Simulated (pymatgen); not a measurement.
# X-ray and neutron powder patterns of Na₃MoO₄F

Na₃MoO₄F in the orthorhombic space group Pnma, a = 5.665 Å, b = 7.612 Å and c = 13.042 Å (computed by DFT). Both patterns were computed from this one structure by kinematic theory, for X-rays of 0.4959 Å and neutrons of 2.41 Å (nuclear scattering alone). The axis Q = 4π sin θ/λ doesn’t depend on the wavelength, so lines of the same planes stand at the same place.

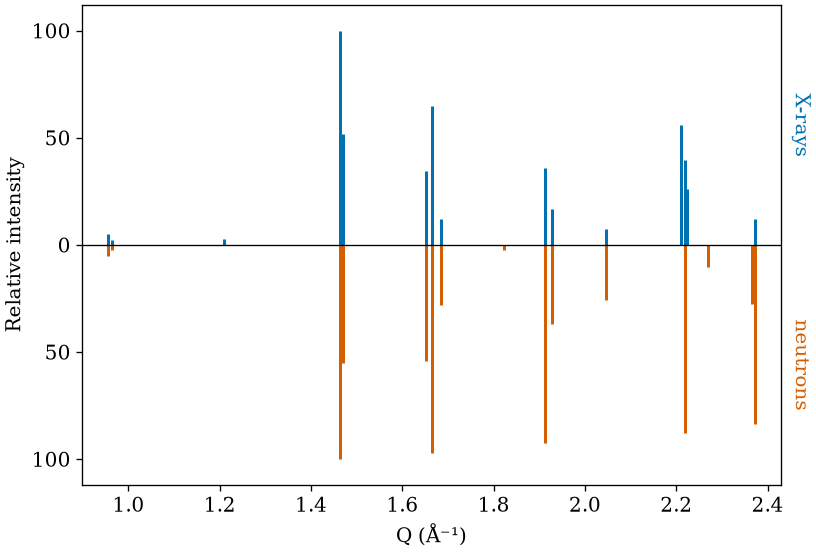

(111), at d = 4.291 Å, is the strongest line with both in the range shown. (114) goes from 12 % with X-rays to 84 % with neutrons. X-rays scatter from electrons, so Mo with 42 of them outweighs O with 8, and the atoms' scattering falls off towards high Q. Neutrons scatter from nuclei, without such a fall-off, and with scattering lengths that have nothing to do with the number of electrons: 6.7 fm for Mo, 3.6 fm for Na, 5.7 fm for F and 5.8 fm for O. The X-ray pattern was computed with the atoms at rest, the neutron pattern with B factors of 1.0 to 1.7 Å². Both patterns are scaled to their strongest line in the range shown; lines under about 2 % are missing. The run says nothing on whether this crystal structure is the stable one.

What the underlying runs cost (pymatgen, Na3MoO4F), all on 1 thread of Arm Neoverse N1, shared host:

| run | wall time |
| --- | --- |
| X-ray powder pattern | 2.3 s |
| neutron powder pattern | 2.3 s |
